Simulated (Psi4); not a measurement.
# U-revPBE/def2-TZVPPD run of NO (nitric oxide)

Aim: the energy change on altering one bond length of NO (nitric oxide) at U-revPBE/def2-TZVPPD, from 2 runs. 

The results are computed with Psi4 1.11.

4 further runs of the same task are left out: 4 that didn't finish.

**The experiment to reproduce.**

NIST CCCBDB quotes, for the gas: dipole moment 0.15 D.

How close the calculation comes is told below.

## (1) The system as given

NO: 2 atoms, total charge 0, spin state doublet. SMILES: `[N]=O`. The coordinates come from a PBE0-D4/def2-TZVP relaxation.

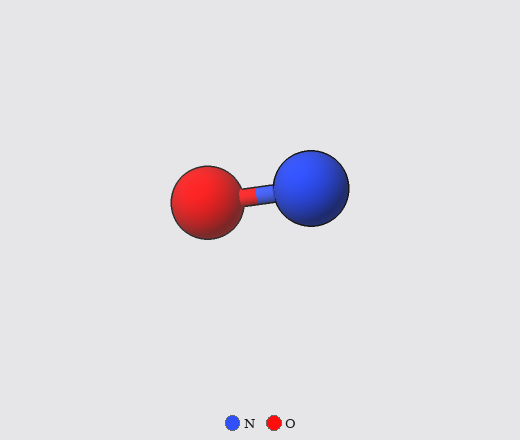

The structure, seen from a chosen angle (nitrogen blue, oxygen red).

## (2) Energy and gradient at U-revPBE/def2-TZVPPD

Contents of job.json:

```json
{
  "schema_name": "qcschema_input",
  "schema_version": 1,
  "molecule": {
    "schema_name": "qcschema_molecule",
    "schema_version": 2,
    "symbols": ["N", "O"],
    "geometry": [-0.91390935, 0.33453822, -0.46107428, 0.91390935, -0.33453822, 0.46107428],
    "molecular_charge": 0,
    "molecular_multiplicity": 2,
    "fix_symmetry": "c1",
    "fix_com": true,
    "fix_orientation": true
  },
  "driver": "gradient",
  "model": {
    "method": "revpbe",
    "basis": "def2-TZVPPD"
  },
  "keywords": {
    "reference": "uks",
    "puream": true,
    "e_convergence": 1e-09,
    "d_convergence": 1e-08,
    "scf_type": "pk",
    "dft_radial_points": 99,
    "dft_spherical_points": 590,
    "maxiter": 100,
    "scf_properties": ["MAYER_INDICES", "LOWDIN_CHARGES", "MULLIKEN_CHARGES"]
  }
}
```

Started as:

```console
$ psi4 --qcschema job.json -n 1 --memory 2200MB
```

stdout:

```text
[...]
  Running in c1 symmetry.
[...]
  Nuclear repulsion =   26.000310514228094
[...]
  Multiplicity = 2
[...]
  Nalpha       = 8
  Nbeta        = 7
[...]
    Number of basis functions: 77
[...]
   @UKS iter   1:  -129.87283384866285   -2.39286e-01   4.48359e-03 DIIS/ADIIS
[...]
   @UKS iter  11:  -129.91877974852832   -9.09495e-13   1.27593e-09 DIIS
[...]
   @S^2 Observed:                7.520699572E-01
[...]
  @UKS Final Energy:  -129.91877974852832
   => Energetics <=
    Nuclear Repulsion Energy =             26.0003105142280937
    One-Electron Energy =                -228.3938102211390060
    Two-Electron Energy =                  87.8209802789592402
    DFT Exchange-Correlation Energy =     -15.3462603205766452
    Empirical Dispersion Energy =           0.0000000000000000
    VV10 Nonlocal Energy =                  0.0000000000000000
    Total Energy =                       -129.9187797485283227
[...]
 Multipole Moments:
 ------------------------------------------------------------------------------------
     Multipole            Electronic (a.u.)      Nuclear  (a.u.)        Total (a.u.)
 ------------------------------------------------------------------------------------
 L = 1.  Multiply by 2.5417464519 to convert [e a0] to [Debye]
 Dipole X            :         -0.8315937            0.9139093            0.0823156
 Dipole Y            :          0.3044064           -0.3345382           -0.0301318
 Dipole Z            :         -0.4195454            0.4610743            0.0415289
 Magnitude           :                                                    0.0969971
[...]
  Mulliken Charges: (a.u.)
   Center  Symbol    Alpha    Beta     Spin     Total
       1     N     3.81395  3.12640  0.68755  0.05965
       2     O     4.18605  3.87360  0.31245 -0.05965
   Total alpha =  8.00000, Total beta =  7.00000, Total charge = -0.00000
  Lowdin Charges: (a.u.)
   Center  Symbol    Alpha    Beta     Spin     Total
       1     N     3.80173  3.17850  0.62323  0.01977
       2     O     4.19827  3.82150  0.37677 -0.01977
  Total alpha =  8.00000, Total beta =  7.00000, Total charge = -0.00000
[...]
  -Total Gradient:
     Atom            X                  Y                   Z
    ------   -----------------  -----------------  -----------------
       1        0.036963322120    -0.013530492917     0.018648279647
       2       -0.036964032890     0.013530753096    -0.018648638236
[...]
```

The result, in JSON:

```text
{
 "driver": "gradient",
 "model": {
  "method": "revpbe",
  "basis": "def2-TZVPPD"
 },
 "success": true,
 "return_result": [0.036963322120136866, -0.01353049291725092, 0.018648279647119126, -0.03696403289032435, 0.013530753096297143, -0.018648638236262838],
 "properties": {
  "calcinfo_nbasis": 77,
  "calcinfo_nmo": 77,
  "calcinfo_nalpha": 8,
  "calcinfo_nbeta": 7,
  "calcinfo_natom": 2,
  "nuclear_repulsion_energy": 26.000310514228094,
  "return_energy": -129.91877974852832,
  "return_gradient": [0.036963322120136866, -0.01353049291725092, 0.018648279647119126, -0.03696403289032435, 0.013530753096297143, -0.018648638236262838],
  "scf_one_electron_energy": -228.393810221139,
  "scf_two_electron_energy": 87.82098027895924,
  "scf_xc_energy": -15.346260320576645,
  "scf_dipole_moment": [0.08231561738444793, -0.030131785078408857, 0.0415288604617996],
  "scf_total_energy": -129.91877974852832,
  "scf_total_gradient": [0.036963322120136866, -0.01353049291725092, 0.018648279647119126, -0.03696403289032435, 0.013530753096297143, -0.018648638236262838],
  "scf_iterations": 11
 }
}
```

It took 19 s on 1 thread of Intel Xeon at 2.50GHz (Skylake/Cascade Lake), shared host; peak memory 0.51 GiB.

## (3) The distorted shape

Contents of job.inp:

```
memory 2.2 GB

molecule geom {
  0 2
  N     -1.257450     0.460292    -0.634393
  O      0.483620    -0.177030     0.243990
  symmetry c1
  no_reorient
  no_com
}

set {
  reference            uks
  puream               true
  e_convergence        1e-09
  d_convergence        1e-08
  scf_type             pk
  dft_radial_points    99
  dft_spherical_points 590
  maxiter              100
}

E = gradient('revpbe/def2-TZVPPD')
```

Started as:

```console
$ psi4 -i job.inp -o job.out -n 1
```

job.out:

```text
[...]
  Running in c1 symmetry.
[...]
  Nuclear repulsion =   14.444302054149070
[...]
  Multiplicity = 2
[...]
  Nalpha       = 8
  Nbeta        = 7
[...]
    Number of basis functions: 77
[...]
   @UKS iter   1:  -129.13779732200936   -2.21774e-01   1.35949e-02 ADIIS/DIIS
[...]
   @UKS iter  21:  -129.69385657577351   -7.67386e-13   8.24875e-09 DIIS
[...]
   @S^2 Observed:                2.007014937E+00
[...]
    Orbital Energies [Eh]
    ---------------------
    Alpha Occupied:
       1A    -18.851353     2A    -14.170671     3A     -0.814772
       4A     -0.741860     5A     -0.352459     6A     -0.338487
       7A     -0.338012     8A     -0.261834
    Alpha Virtual:
       9A     -0.221762    10A     -0.195810    11A      0.028128
      12A      0.071285    13A      0.072009    14A      0.077450
      15A      0.120716    16A      0.253422    17A      0.253833
      18A      0.263301    19A      0.263427    20A      0.300590
      21A      0.335069    22A      0.336497    23A      0.399949
      24A      0.402957    25A      0.440924    26A      0.474535
[...]
  @UKS Final Energy:  -129.69385657577351
   => Energetics <=
    Nuclear Repulsion Energy =             14.4443020541490696
    One-Electron Energy =                -205.8979414513441952
    Two-Electron Energy =                  76.9081736811825181
    DFT Exchange-Correlation Energy =     -15.1483908597609052
    Empirical Dispersion Energy =           0.0000000000000000
    VV10 Nonlocal Energy =                  0.0000000000000000
    Total Energy =                       -129.6938565757735091
[...]
 Multipole Moments:
 ------------------------------------------------------------------------------------
     Multipole            Electronic (a.u.)      Nuclear  (a.u.)        Total (a.u.)
 ------------------------------------------------------------------------------------
 L = 1.  Multiply by 2.5417464519 to convert [e a0] to [Debye]
 Dipole X            :          8.9931229           -9.3223780           -0.3292551
 Dipole Y            :         -3.2919505            3.4124750            0.1205245
 Dipole Z            :          4.5370973           -4.7032090           -0.1661117
 Magnitude           :                                                    0.3879796
[...]
  -Total Gradient:
     Atom            X                  Y                   Z
    ------   -----------------  -----------------  -----------------
       1       -0.048243897184     0.017659770739    -0.024339411477
       2        0.048243789983    -0.017659731498     0.024339357393
[...]
```

It took 27 s on 1 thread of Intel Xeon at 2.50GHz (Skylake/Cascade Lake), shared host; peak memory 0.5 GiB.

## (4) Outcome

Level: U-revPBE/def2-TZVPPD.

| quantity | value |
| --- | --- |
| first shape: total energy | -129.91878 Eh |
| first shape: dipole moment | 0.25 D |
| first shape: HOMO energy (highest over α and β) | -4.31 eV |
| first shape: LUMO energy (lowest over α and β) | -3.99 eV |
| first shape: ⟨S²⟩ | 0.752 |
| first shape: largest force on an atom | 2.240 eV/Å |
| distorted shape: total energy | -129.69386 Eh |
| distorted shape: dipole moment | 0.99 D |
| distorted shape: HOMO energy (highest over α and β) | -7.12 eV |
| distorted shape: LUMO energy (lowest over α and β) | -6.03 eV |
| distorted shape: ⟨S²⟩ | 2.007 |
| distorted shape: largest force on an atom | 2.923 eV/Å |
| energy change with the N1–O2 bond stretched from 1.140 to 2.052 Å | 6.120 eV |

With the N1–O2 bond stretched from 1.140 to 2.052 Å the energy rises by 6.12 eV (591 kJ/mol). The first shape isn't relaxed at this level, so the change isn't measured from a minimum. The largest force (first shape) is 2.24 eV/Å: the shape isn't a stationary point for this species at this level. Experiment gives 0.15 D for the dipole moment (NIST CCCBDB), so the computed value is 0.10 D (64 %) too high. ⟨S²⟩ (distorted shape) is 2.01 where a pure doublet has 0.75: the reference is spin-contaminated.
